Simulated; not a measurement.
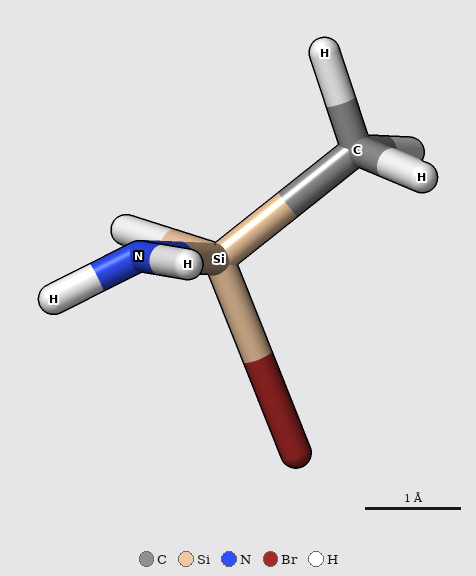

Figure 1. The starting structure (stick view, seen at a tilt). Bond lengths as drawn: Br–Si 2.25 Å, C–H 1.09 Å, C–Si 1.85 Å, H–N 1.01 Å, H–Si 1.48 Å and N–Si 1.71 Å.

## Run report: CH₆BrNSi, molecular dynamics

System: CH₆BrNSi, SMILES C[SiH](N)Br.
Method: RKS BLYP/def2-SVP.

The geometry comes from this level: PBE0-D4/def2-TZVP.

Input
```yaml
crystal:
  periodic: [false, false, false]
  atoms:
    - {symbol: C, position_ang: [-0.925623, 0.999368, -0.347108]}
    - {symbol: Si, position_ang: [-0.120002, -0.618315, 0.065480]}
    - {symbol: N, position_ang: [1.384293, -0.347794, 0.823318]}
    - {symbol: Br, position_ang: [0.027901, -1.781033, -1.860115]}
    - {symbol: H, position_ang: [-0.295190, 1.581655, -1.023603]}
    - {symbol: H, position_ang: [-1.092330, 1.581365, 0.562479]}
    - {symbol: H, position_ang: [-1.884001, 0.834315, -0.842509]}
    - {symbol: H, position_ang: [-0.922046, -1.480537, 0.962264]}
    - {symbol: H, position_ang: [2.038892, 0.301948, 0.415786]}
    - {symbol: H, position_ang: [1.871208, -1.122070, 1.247008]}
basis:
  gaussian: {orbitals: def2-SVP}
hamiltonian: {xc: {name: BLYP}}
md: {timestep: 0.5 fs, n_steps: 30, ensemble: nvt_nose_hoover, temperature: 700, initial_velocities: maxwell_boltzmann, seed: 968}
```

Launched with:
```bash
dft run in.yaml --threads 4 --pin off --events-out ev --progress --plain --max-ram 10444MiB
```

Output
```
Functional definition: BLYP
  name "BLYP"
  cite "Becke, Phys. Rev. A 38, 3098 (1988) doi:10.1103/PhysRevA.38.3098"
  cite "Lee, Yang & Parr, Phys. Rev. B 37, 785 (1988) doi:10.1103/PhysRevB.37.785"
  parameter beta = 0.0042
  parameter a = 0.04918
  parameter b = 0.132
  parameter c = 0.2533
  parameter d = 0.349
  exchange = b88_x(beta = beta)
  correlation = lyp_c(a = a, b = b, c = c, d = d)
1219 factors; their error is unknown
mean field evaluation 1: about -80522.8155 eV, gradient 8.2e1 eV
mean field evaluation 2: about -80481.4426 eV, gradient 1.4e2 eV
mean field evaluation 4: about -80536.9414 eV, gradient 1.3e1 eV
mean field evaluation 8: about -80537.3345 eV, gradient 1.6e-1 eV
mean field evaluation 16: about -80537.2295 eV, gradient 2.6e-4 eV
mean field -80537.22946125 eV, -2959.6885926062 hartree, gradient 1.2e-5 eV, S^2 0.000000; 0 other end points of the search recorded, 0 dependent functions left out
the calculation of the forces begins
reference -80537.22980839 eV, -2959.6886053631 hartree; 34, 34 occupied and 74, 74 virtual orbitals, 1219 factors
md step     0: t =     0.00 fs  T =   700.0 K  F+E_penalty+E_count = -80537.22946125 eV  E_kin = 0.723856 eV  conserved = -80536.50560526 eV  (28 SCF iters)
these checks for a lower state are left out or cut short: starts, cluster_reference, orbital_swaps, neighbouring_geometries, increment
1219 factors; their error is unknown
mean field -80537.23742925 eV, -2959.6888854246 hartree, gradient 2.2e-5 eV, S^2 0.000000; 0 other end points of the search recorded, 0 dependent functions left out
the calculation of the forces begins
reference -80537.23777720 eV, -2959.6888982118 hartree; 34, 34 occupied and 74, 74 virtual orbitals, 1219 factors
md step     1: t =     0.50 fs  T =   707.6 K  F+E_penalty+E_count = -80537.23742925 eV  E_kin = 0.731694 eV  conserved = -80536.50573472 eV  (29 SCF iters)
[... from here on the SCF iterations and repeated set-up lines of each step are left out, up to the last step ...]
md step     2: t =     1.00 fs  T =   699.8 K  F+E_penalty+E_count = -80537.22932880 eV  E_kin = 0.723694 eV  conserved = -80536.50563406 eV  (30 SCF iters)
md step     3: t =     1.50 fs  T =   678.0 K  F+E_penalty+E_count = -80537.20650469 eV  E_kin = 0.701140 eV  conserved = -80536.50536441 eV  (30 SCF iters)
md step     4: t =     2.00 fs  T =   646.0 K  F+E_penalty+E_count = -80537.17307484 eV  E_kin = 0.668066 eV  conserved = -80536.50500956 eV  (29 SCF iters)
md step     5: t =     2.50 fs  T =   609.2 K  F+E_penalty+E_count = -80537.13462308 eV  E_kin = 0.629980 eV  conserved = -80536.50464663 eV  (31 SCF iters)
md step     6: t =     3.00 fs  T =   573.1 K  F+E_penalty+E_count = -80537.09694485 eV  E_kin = 0.592617 eV  conserved = -80536.50433819 eV  (31 SCF iters)
md step     7: t =     3.50 fs  T =   542.4 K  F+E_penalty+E_count = -80537.06499445 eV  E_kin = 0.560883 eV  conserved = -80536.50413429 eV  (29 SCF iters)
md step     8: t =     4.00 fs  T =   520.3 K  F+E_penalty+E_count = -80537.04205441 eV  E_kin = 0.538026 eV  conserved = -80536.50406851 eV  (31 SCF iters)
md step     9: t =     4.50 fs  T =   507.8 K  F+E_penalty+E_count = -80537.02919739 eV  E_kin = 0.525112 eV  conserved = -80536.50414942 eV  (30 SCF iters)
md step    10: t =     5.00 fs  T =   503.8 K  F+E_penalty+E_count = -80537.02518917 eV  E_kin = 0.520938 eV  conserved = -80536.50434603 eV  (30 SCF iters)
md step    11: t =     5.50 fs  T =   505.4 K  F+E_penalty+E_count = -80537.02702577 eV  E_kin = 0.522577 eV  conserved = -80536.50458136 eV  (30 SCF iters)
md step    12: t =     6.00 fs  T =   509.2 K  F+E_penalty+E_count = -80537.03117223 eV  E_kin = 0.526602 eV  conserved = -80536.50474711 eV  (30 SCF iters)
md step    13: t =     6.50 fs  T =   513.2 K  F+E_penalty+E_count = -80537.03522422 eV  E_kin = 0.530700 eV  conserved = -80536.50475447 eV  (30 SCF iters)
md step    14: t =     7.00 fs  T =   517.3 K  F+E_penalty+E_count = -80537.03919988 eV  E_kin = 0.534884 eV  conserved = -80536.50460629 eV  (30 SCF iters)
md step    15: t =     7.50 fs  T =   523.5 K  F+E_penalty+E_count = -80537.04541133 eV  E_kin = 0.541338 eV  conserved = -80536.50443150 eV  (29 SCF iters)
md step    16: t =     8.00 fs  T =   534.3 K  F+E_penalty+E_count = -80537.05648316 eV  E_kin = 0.552499 eV  conserved = -80536.50441866 eV  (29 SCF iters)
md step    17: t =     8.50 fs  T =   549.7 K  F+E_penalty+E_count = -80537.07257409 eV  E_kin = 0.568430 eV  conserved = -80536.50466275 eV  (30 SCF iters)
md step    18: t =     9.00 fs  T =   566.2 K  F+E_penalty+E_count = -80537.08997968 eV  E_kin = 0.585515 eV  conserved = -80536.50507653 eV  (29 SCF iters)
md step    19: t =     9.50 fs  T =   578.0 K  F+E_penalty+E_count = -80537.10244438 eV  E_kin = 0.597714 eV  conserved = -80536.50544403 eV  (29 SCF iters)
md step    20: t =    10.00 fs  T =   579.8 K  F+E_penalty+E_count = -80537.10436219 eV  E_kin = 0.599609 eV  conserved = -80536.50557483 eV  (30 SCF iters)
md step    21: t =    10.50 fs  T =   569.8 K  F+E_penalty+E_count = -80537.09366503 eV  E_kin = 0.589188 eV  conserved = -80536.50541025 eV  (30 SCF iters)
md step    22: t =    11.00 fs  T =   550.1 K  F+E_penalty+E_count = -80537.07278736 eV  E_kin = 0.568808 eV  conserved = -80536.50502831 eV  (29 SCF iters)
md step    23: t =    11.50 fs  T =   526.2 K  F+E_penalty+E_count = -80537.04755577 eV  E_kin = 0.544139 eV  conserved = -80536.50458176 eV  (29 SCF iters)
md step    24: t =    12.00 fs  T =   504.7 K  F+E_penalty+E_count = -80537.02487628 eV  E_kin = 0.521933 eV  conserved = -80536.50422633 eV  (30 SCF iters)
md step    25: t =    12.50 fs  T =   490.9 K  F+E_penalty+E_count = -80537.01031746 eV  E_kin = 0.507654 eV  conserved = -80536.50406807 eV  (31 SCF iters)
md step    26: t =    13.00 fs  T =   487.2 K  F+E_penalty+E_count = -80537.00642165 eV  E_kin = 0.503812 eV  conserved = -80536.50414066 eV  (30 SCF iters)
md step    27: t =    13.50 fs  T =   492.6 K  F+E_penalty+E_count = -80537.01212482 eV  E_kin = 0.509381 eV  conserved = -80536.50441013 eV  (30 SCF iters)
md step    28: t =    14.00 fs  T =   503.1 K  F+E_penalty+E_count = -80537.02324078 eV  E_kin = 0.520255 eV  conserved = -80536.50479652 eV  (30 SCF iters)
md step    29: t =    14.50 fs  T =   513.0 K  F+E_penalty+E_count = -80537.03370672 eV  E_kin = 0.530478 eV  conserved = -80536.50519500 eV  (30 SCF iters)
these checks for a lower state are left out or cut short: starts, cluster_reference, orbital_swaps, neighbouring_geometries, increment
1219 factors; their error is unknown
mean field -80537.03725822 eV, -2959.6815292750 hartree, gradient 8.9e-6 eV, S^2 0.000000; 0 other end points of the search recorded, 0 dependent functions left out
the calculation of the forces begins
reference -80537.03761217 eV, -2959.6815422824 hartree; 34, 34 occupied and 74, 74 virtual orbitals, 1219 factors
1219 factors; their error is unknown
mean field evaluation 256: about -80536.6541 eV, gradient 1.4e1 eV
mean field -80537.03725822 eV, -2959.6815292750 hartree, gradient 1.0e-5 eV, S^2 0.000000; 1 other end points of the search recorded, 0 dependent functions left out
the calculation of the forces begins
reference -80537.03761217 eV, -2959.6815422824 hartree; 34, 34 occupied and 74, 74 virtual orbitals, 1219 factors
md step    30: t =    15.00 fs  T =   516.3 K  F+E_penalty+E_count = -80537.03725822 eV  E_kin = 0.533897 eV  conserved = -80536.50549119 eV  (29 SCF iters)
```

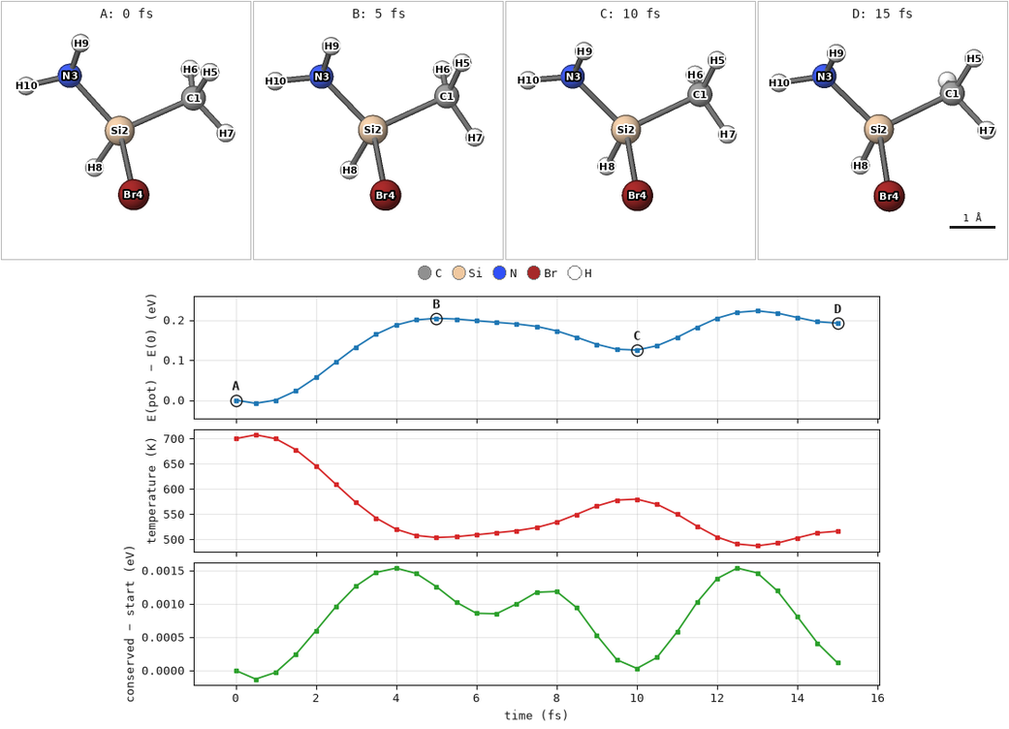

Figure 2. Frames of the molecular dynamics (ball-and-stick, seen at a tilt) above the curves, on which the letters mark them. The trajectory kept here has 31 frames over 15 fs. The temperature starts at 700 K, ranges from 487 to 708 K and averages 530 K over the second half. The potential energy ends 0.192 eV above its first value. The conserved quantity stays within 0.0017 eV. After an unweighted best fit of the last frame on the first, the root-mean-square displacement is 0.26 Å, and H9 has moved furthest (0.44 Å).

```
Total energy: -80537.03761217 eV, -2959.6815422824 hartree
Atom 0 at    -0.997694     1.155313    -0.209577 Å, force    -0.570960    -0.426167    -1.237440 eV/Å
Atom 1 at    -0.150816    -0.543622     0.063374 Å, force     0.735836     0.377820    -0.068203 eV/Å
Atom 2 at     1.444746    -0.395890     0.805802 Å, force    -0.626585     0.106115    -0.140406 eV/Å
Atom 3 at     0.046725    -1.826946    -1.880921 Å, force    -0.178024     0.354864     0.196100 eV/Å
Atom 4 at    -0.452020     1.986420    -0.723892 Å, force     0.158489    -0.269060     0.567511 eV/Å
Atom 5 at    -1.465635     1.452680     0.754405 Å, force     0.296218     0.194102    -0.070384 eV/Å
Atom 6 at    -1.856148     0.965285    -0.925804 Å, force     0.331307    -0.033566     0.491154 eV/Å
Atom 7 at    -1.081773    -1.284289     0.921850 Å, force    -0.154285    -0.394903     0.392213 eV/Å
Atom 8 at     2.114141     0.054850     0.156488 Å, force     0.138345    -0.380315     0.616983 eV/Å
Atom 9 at     1.843033    -1.109691     1.450994 Å, force    -0.130343     0.471111    -0.747528 eV/Å
Dipole moment:     0.164521     0.261743     0.305032 e Å
```

Trajectory as extended XYZ (Å, eV, eV/Å), 10 of the 31 frames kept, from step=0 to step=30
```
10
Properties=species:S:1:pos:R:3:forces:R:3 step=0 time_fs=0.0 energy=-80537.22946 temperature=700.0
C    -0.9256    0.9994   -0.3471   -0.0016  -0.0170   0.0531
Si   -0.1200   -0.6183    0.0655   -0.3991  -0.2193   0.0528
N     1.3843   -0.3478    0.8233   -0.0522   0.2474   0.4201
Br    0.0279   -1.7810   -1.8601    0.0313  -0.3822  -0.6202
H    -0.2952    1.5817   -1.0236    0.2965   0.3109  -0.3393
H    -1.0923    1.5814    0.5625   -0.0990   0.3238   0.4440
H    -1.8840    0.8343   -0.8425   -0.4863  -0.0532  -0.2509
H    -0.9220   -1.4805    0.9623   -0.1552  -0.1292   0.1990
H     2.0389    0.3019    0.4158    0.4910   0.4530  -0.2674
H     1.8712   -1.1221    1.2470    0.3747  -0.5341   0.3089
10
Properties=species:S:1:pos:R:3:forces:R:3 step=3 time_fs=1.5 energy=-80537.20650 temperature=678.0
C    -0.9342    1.0176   -0.3346    0.0580  -0.3072  -0.0839
Si   -0.1209   -0.6090    0.0634   -0.9168  -0.6989   0.4710
N     1.3815   -0.3562    0.8199    1.6662   0.8960   0.1273
Br    0.0299   -1.7855   -1.8618    0.0014  -0.2983  -0.5399
H    -0.2847    1.6362   -0.9651    0.0838   0.1770  -0.4309
H    -1.1155    1.5785    0.5818   -0.2440   0.2823   0.5594
H    -1.8853    0.7873   -0.8385   -0.1909   0.2536  -0.1979
H    -0.9741   -1.4908    0.9834    0.3453   0.3689  -0.3015
H     2.0804    0.2882    0.3749   -0.6937  -0.4869   0.3529
H     1.9052   -1.1072    1.2745   -0.1092  -0.1865   0.0435
10
Properties=species:S:1:pos:R:3:forces:R:3 step=7 time_fs=3.5 energy=-80537.06499 temperature=542.4
C    -0.9454    1.0412   -0.3181    0.0521  -0.1532  -0.0669
Si   -0.1232   -0.5975    0.0613   -1.2446  -1.0009   0.7964
N     1.3821   -0.3653    0.8156    2.8371   0.7561   0.2496
Br    0.0325   -1.7916   -1.8643   -0.0353  -0.1872  -0.4306
H    -0.2697    1.7131   -0.9007   -0.4382  -0.2652  -0.2632
H    -1.1543    1.5826    0.6244   -0.2498  -0.0960   0.0891
H    -1.8915    0.7345   -0.8389    0.3485   0.7161   0.0069
H    -1.0311   -1.4915    1.0007    0.7400   0.7130  -0.6565
H     2.1116    0.2537    0.3326   -1.2572  -0.7629   0.6317
H     1.9448   -1.0919    1.3111   -0.7526   0.2802  -0.3564
10
Properties=species:S:1:pos:R:3:forces:R:3 step=10 time_fs=5.0 energy=-80537.02519 temperature=503.8
C    -0.9537    1.0586   -0.3058    0.1067   0.0118   0.1709
Si   -0.1260   -0.5898    0.0603   -1.1859  -0.9768   0.9025
N     1.3874   -0.3708    0.8129    2.2889   0.3446   0.4875
Br    0.0344   -1.7963   -1.8663   -0.0574  -0.1052  -0.3480
H    -0.2681    1.7653   -0.8595   -0.7079  -0.5230  -0.1623
H    -1.1897    1.5842    0.6596   -0.1562  -0.3753  -0.3688
H    -1.8888    0.7118   -0.8396    0.4934   0.9431   0.0690
H    -1.0562   -1.4750    0.9982    0.8153   0.7373  -0.6952
H     2.1054    0.2097    0.3157   -0.7530  -0.2349   0.2854
H     1.9574   -1.0748    1.3309   -0.8438   0.1784  -0.3409
10
Properties=species:S:1:pos:R:3:forces:R:3 step=13 time_fs=6.5 energy=-80537.03522 temperature=513.2
C    -0.9619    1.0759   -0.2933    0.2251  -0.0212   0.4531
Si   -0.1297   -0.5828    0.0601   -0.8866  -0.7542   0.8711
N     1.3960   -0.3757    0.8109    0.6596  -0.0988   0.7652
Br    0.0363   -1.8009   -1.8684   -0.0758  -0.0254  -0.2652
H    -0.2813    1.8066   -0.8219   -0.7160  -0.5529  -0.1789
H    -1.2284    1.5780    0.6873   -0.0578  -0.4839  -0.5995
H    -1.8761    0.7091   -0.8391    0.3267   0.9792  -0.0154
H    -1.0641   -1.4430    0.9809    0.6994   0.5749  -0.5475
H     2.0840    0.1613    0.3043    0.3668   0.6740  -0.4800
H     1.9525   -1.0546    1.3439   -0.5415  -0.2917  -0.0029
10
Properties=species:S:1:pos:R:3:forces:R:3 step=17 time_fs=8.5 energy=-80537.07257 temperature=549.7
C    -0.9720    1.0988   -0.2752    0.4124  -0.4583   0.6784
Si   -0.1356   -0.5742    0.0608   -0.1530  -0.1566   0.4891
N     1.4088   -0.3825    0.8101   -0.9463   0.0902   0.4948
Br    0.0389   -1.8071   -1.8713   -0.1003   0.0736  -0.1563
H    -0.3215    1.8445   -0.7785   -0.3137  -0.1916  -0.3543
H    -1.2819    1.5543    0.7051   -0.0087  -0.3269  -0.3973
H    -1.8501    0.7373   -0.8399   -0.2274   0.7392  -0.3078
H    -1.0528   -1.3826    0.9412    0.2067   0.0576  -0.0338
H     2.0702    0.1205    0.2713    1.0919   1.0522  -0.9005
H     1.9299   -1.0394    1.3629    0.0385  -0.8795   0.4878
10
Properties=species:S:1:pos:R:3:forces:R:3 step=20 time_fs=10.0 energy=-80537.10436 temperature=579.8
C    -0.9788    1.1151   -0.2603    0.4538  -0.9709   0.5360
Si   -0.1403   -0.5680    0.0618    0.5648   0.4364  -0.0460
N     1.4171   -0.3874    0.8104   -0.4239   0.7178  -0.3101
Br    0.0407   -1.8118   -1.8735   -0.1212   0.1405  -0.0770
H    -0.3603    1.8674   -0.7544    0.1227   0.2242  -0.4715
H    -1.3224    1.5280    0.7083   -0.0526  -0.0634   0.0398
H    -1.8350    0.7776   -0.8475   -0.5790   0.4731  -0.4860
H    -1.0383   -1.3349    0.9097   -0.3675  -0.4882   0.5324
H     2.0846    0.1146    0.2260    0.3061   0.2089  -0.0297
H     1.9122   -1.0480    1.3876    0.0968  -0.6784   0.3121
10
Properties=species:S:1:pos:R:3:forces:R:3 step=23 time_fs=11.5 energy=-80537.04756 temperature=526.2
C    -0.9848    1.1297   -0.2445    0.3112  -1.3136   0.0071
Si   -0.1445   -0.5615    0.0627    1.1599   0.8969  -0.5303
N     1.4247   -0.3913    0.8102    0.4026   0.8766  -0.7432
Br    0.0426   -1.8164   -1.8757   -0.1422   0.2038   0.0027
H    -0.3967    1.8949   -0.7401    0.3911   0.4412  -0.3843
H    -1.3640    1.5003    0.7122   -0.1002   0.1780   0.4291
H    -1.8317    0.8282   -0.8652   -0.5665   0.2780  -0.4079
H    -1.0315   -1.2975    0.8894   -0.8411  -0.9204   0.9933
H     2.1056    0.1133    0.1801   -0.4808  -0.6052   0.9167
H     1.8961   -1.0706    1.4184   -0.1339  -0.0352  -0.2830
10
Properties=species:S:1:pos:R:3:forces:R:3 step=27 time_fs=13.5 energy=-80537.01212 temperature=492.6
C    -0.9920    1.1456   -0.2236   -0.1525  -1.0161  -0.8854
Si   -0.1487   -0.5517    0.0634    1.2006   0.8354  -0.5189
N     1.4358   -0.3944    0.8083    0.3969   0.4844  -0.5798
Br    0.0450   -1.8225   -1.8787   -0.1651   0.2890   0.1123
H    -0.4330    1.9448   -0.7320    0.3150   0.1403   0.1305
H    -1.4225    1.4694    0.7312    0.0352   0.2673   0.3592
H    -1.8442    0.9047   -0.9006   -0.0501   0.1171   0.0984
H    -1.0498   -1.2778    0.8949   -0.7297  -0.8516   0.9106
H     2.1181    0.0913    0.1498   -0.5613  -0.8346   1.2256
H     1.8696   -1.1001    1.4483   -0.2890   0.5689  -0.8524
10
Properties=species:S:1:pos:R:3:forces:R:3 step=30 time_fs=15.0 energy=-80537.03726 temperature=516.3
C    -0.9977    1.1553   -0.2096   -0.5710  -0.4262  -1.2374
Si   -0.1508   -0.5436    0.0634    0.7358   0.3778  -0.0682
N     1.4447   -0.3959    0.8058   -0.6266   0.1061  -0.1404
Br    0.0467   -1.8269   -1.8809   -0.1780   0.3549   0.1961
H    -0.4520    1.9864   -0.7239    0.1585  -0.2691   0.5675
H    -1.4656    1.4527    0.7544    0.2962   0.1941  -0.0704
H    -1.8561    0.9653   -0.9258    0.3313  -0.0336   0.4912
H    -1.0818   -1.2843    0.9218   -0.1543  -0.3949   0.3922
H     2.1141    0.0549    0.1565    0.1383  -0.3803   0.6170
H     1.8430   -1.1097    1.4510   -0.1303   0.4711  -0.7475
```

Summary

```tsv
quantity	value
outcome	finished
mean temperature over the second half	530 K
trajectory	30 steps, 15 fs
ensemble	nvt_nose_hoover
temperature in the input	700 K
time step	0.5 fs
potential energy (last step)	−80537.0376 eV
SCF solution under orbital rotations (last step)	stable
largest force (length of the vector) (last step)	1.428 eV/Å
dipole moment (last step)	2.09 D
hardware	4 threads of Arm Neoverse V2, 23 GiB of memory available, shared host
wall time	27 s (CPU time 100 s)
peak memory	0.48 GiB
```

Remarks

So short a trajectory is not equilibrated.
